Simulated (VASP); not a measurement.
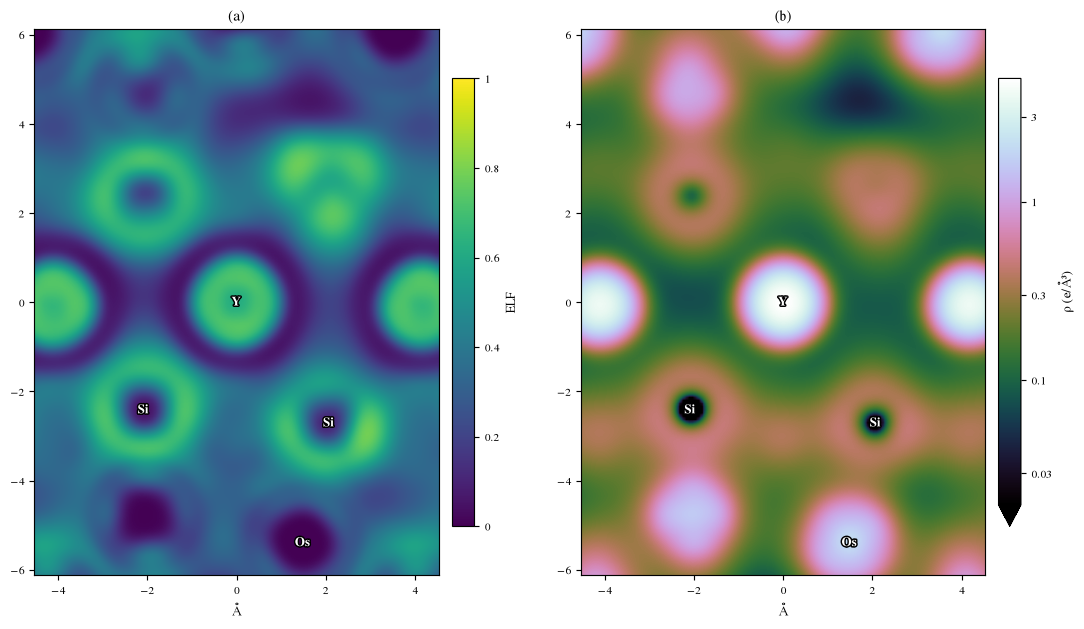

Y$_{4}$Si$_{8}$Os$_{7}$ (cell with a defect). (a) electron localisation function; (b) valence charge density (pseudo) on the (101̄) plane of the calculation cell.

Not relaxed (largest force 1.9 eV/Å); computed pressure about −4 GPa in this cell.

Computed with VASP Kohn-Sham DFT of a periodic cell, PBE, VASP PAW PBE potentials, recommended (VASP).

Core electrons are frozen (PAW), and the valence fields are smoothed inside the atomic spheres.

Question: Describe what can be read from this map.

Answer:
- The plane passes through Y, Os and Si nuclei.
- Atoms just off the plane (Y, 0.3 Å away, Os, 0.3 Å away and Si, 0.3 Å away) can leave unmarked features too.
- Between the atoms the lowest density in this plane is 0.04 e/Å³.
- The features right at Y lie inside the PAW spheres, where the map follows smoothed inner orbitals and isn't to be read closely.

Timing: the PBE single point behind this (19 atoms in its input) needed 15 min of wall time on one MPI rank of Intel Xeon Platinum 8488C (Sapphire Rapids). Launch command: `mpirun -np 1 vasp_std > vasp.out`. The host was shared with other jobs.
